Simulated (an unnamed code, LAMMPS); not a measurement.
## Al2O3 with crystalline order left by the classical run (115 atoms): a reference run and its variants

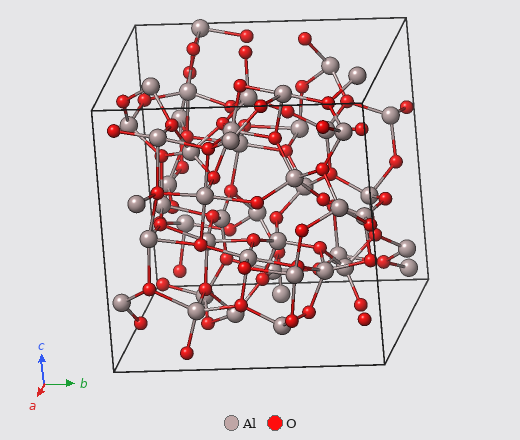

The cell (aluminium light grey, oxygen red). Bonds to atoms that aren't drawn are left out. Some periodic images of atoms are drawn too.

Density of this cell: 3.24 g/cm³. The cell holds 115 atoms: 46 Al and 69 O. Cell: a = 10.628 Å, b = 10.628 Å, c = 10.628 Å, α = 90.0°, β = 90.0°, γ = 90.0°. 115 atoms (46 Al, 69 O) placed at random at 3 g/cm³, melted at 5000 K for 10 ps at fixed volume with the Morse and Coulomb pair potential with partial charges (Pedone, Malavasi, Menziani, Cormack and Segre, J. Phys. Chem. B 110, 11780 (2006)). Quenched from 5000 K to 300 K at 25 K/ps and fixed volume, held 10 ps at zero pressure.

Geometry: as built.

Reference run: Kohn-Sham DFT, PBE, PAW (set soft_2), plane waves (unnamed code), cutoff 420 eV, Γ point, fixed occupations.

```
r.m.s. force component                           : 0.9614 eV/Å
pressure                                         : 13.69 GPa
gap (highest filled to lowest empty level) : 3.607 eV
SCF cycles                                       : 10
time                                             : 4.8 s on 8 threads of AMD EPYC 9R45, shared host
```

Variants, in no order:
A. cutoff 250 eV
B. functional RPBE
C. cutoff 200 eV
D. functional HSE06
E. own harder PAW set (930 eV)

**Question.** Rank the variants by how far their forces lie from the reference's, least first.

E, B, D, A, C.

```
                       variant  Δ force, r.m.s. (meV/Å)  share of r.m.s. force (%)
E. own harder PAW set (930 eV)                     7.12                      0.741
            B. functional RPBE                     43.9                       4.56
           D. functional HSE06                     97.1                       10.1
              A. cutoff 250 eV                      150                       15.6
              C. cutoff 200 eV                      412                       42.8
```

[Logs are printed without paths, hosts, clocks, repeated set-up lines and the standing remarks that a program may print on its own settings, such as how far it seeks lower states.]

[Hosts, paths, dates, database ids (printed as entryN), source tags and the programs' standing remarks are cut or masked in the printed files.]
